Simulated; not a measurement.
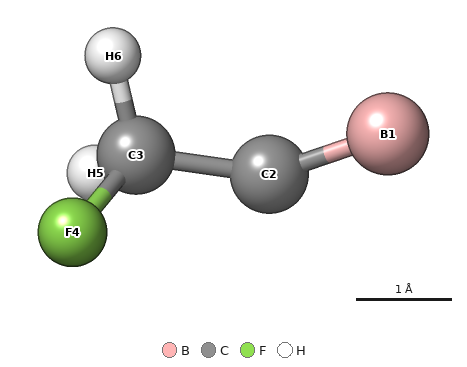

*The input geometry (ball-and-stick view, seen at a tilt; atoms are numbered from 1 in the order of the input).*

Single-point calculation of C2H2BF

- system: C2H2BF
- method: RKS wB97M-V/def2-TZVPP

The geometry is a minimum found at another level. The geometry comes from this level: PBE0-D4/def2-TZVP.

**The input**
```yaml
crystal:
  periodic: [false, false, false]
  atoms:
    - {symbol: B, position_ang: [-0.379230, -2.011732, 0.893373]}
    - {symbol: C, position_ang: [0.097781, -0.983565, 0.053822]}
    - {symbol: C, position_ang: [0.087340, 0.421965, -0.153788]}
    - {symbol: F, position_ang: [-0.901405, 0.906231, -0.990088]}
    - {symbol: H, position_ang: [1.062314, 0.694694, -0.600489]}
    - {symbol: H, position_ang: [0.033201, 0.972417, 0.797171]}
basis:
  gaussian: {orbitals: def2-TZVPP}
hamiltonian: {xc: {name: wB97M-V}}
```

Hardware: 2 threads of Intel Xeon @ 2.50GHz, 11 GiB of memory available, shared host.

Launched with:
```bash
dft run in.yaml --threads 2 --pin off --events-out ev --progress --plain --max-ram 4352MiB
```

**The program's output**
```
Functional definition: wB97M-V
  name "wB97M-V"
  cite "Mardirossian & Head-Gordon, J. Chem. Phys. 144, 214110 (2016) doi:10.1063/1.4952647"
  cite "Becke, J. Chem. Phys. 107, 8554 (1997) doi:10.1063/1.475007"
  cite "Vydrov & Van Voorhis, J. Chem. Phys. 133, 244103 (2010) doi:10.1063/1.3521275"
  # Of w^i u^j: cxij and so on, Table III.
  parameter omega = 0.3/bohr
  parameter cx = 0.15
  parameter cx01 = 1.007
  parameter cx10 = 0.259
  parameter css00 = 0.443
  parameter css04 = -1.437
  parameter css10 = -4.535
  parameter css20 = -3.390
  parameter css43 = 4.278
  parameter cos00 = 1.000
  parameter cos10 = 1.358
  parameter cos20 = 2.924
  parameter cos21 = -8.812
  parameter cos60 = -1.390
  parameter cos61 = 9.142
  parameter b = 6.0
  parameter c = 0.01
  gx(w, u) = 1 - cx + cx01*u + cx10*w
  gss(w, u) = css00 + css04*u^4 + css10*w + css20*w^2 + css43*w^4*u^3
  gos(w, u) = cos00 + cos10*w + (cos20 + cos21*u)*w^2 + (cos60 + cos61*u)*w^6
  exchange = spin_sum(e_x_unif_sr(omega)*gx(b97_w, b97_u_x)) + cx*exact_x_sr(omega) + exact_x_lr(omega)
  correlation = spin_sum(e_c_pw_mod_same_spin*gss(b97_w, b97_u_same))
      + integral(e_c_pw_mod_opposite_spin*gos(b97_w_opposite, b97_u_opposite)) + vv10(b, c)
803 factors; their error is unknown
193 factors; integrals over basis functions are off by at most 1.4e-5 eV
mean field evaluation 1: about -5486.6916 eV, gradient 4.7e1 eV
mean field evaluation 2: about -5479.6070 eV, gradient 7.1e1 eV
mean field evaluation 4: about -5492.8553 eV, gradient 4.9e0 eV
mean field evaluation 8: about -5492.9847 eV, gradient 3.5e-1 eV
mean field evaluation 16: about -5492.9858 eV, gradient 1.4e-2 eV
mean field evaluation 32: about -5491.9706 eV, gradient 9.8e0 eV
mean field -5492.98581940 eV, -201.8635055836 hartree, gradient 3.3e-5 eV, S^2 0.000000; 2 other end points of the search recorded, 0 dependent functions left out
reference -5492.98585999 eV, -201.8635070751 hartree; 14, 14 occupied and 138, 138 virtual orbitals, 803 factors
Total energy: -5492.98585999 eV, -201.8635070751 hartree
```

**Results in brief**

| quantity | value |
| --- | --- |
| outcome | converged |
| total energy | −5492.9859 eV |
| SCF solution under orbital rotations | stable |
| wall time | 21 s (CPU time 34 s) |
| peak memory | 0.4 GiB |
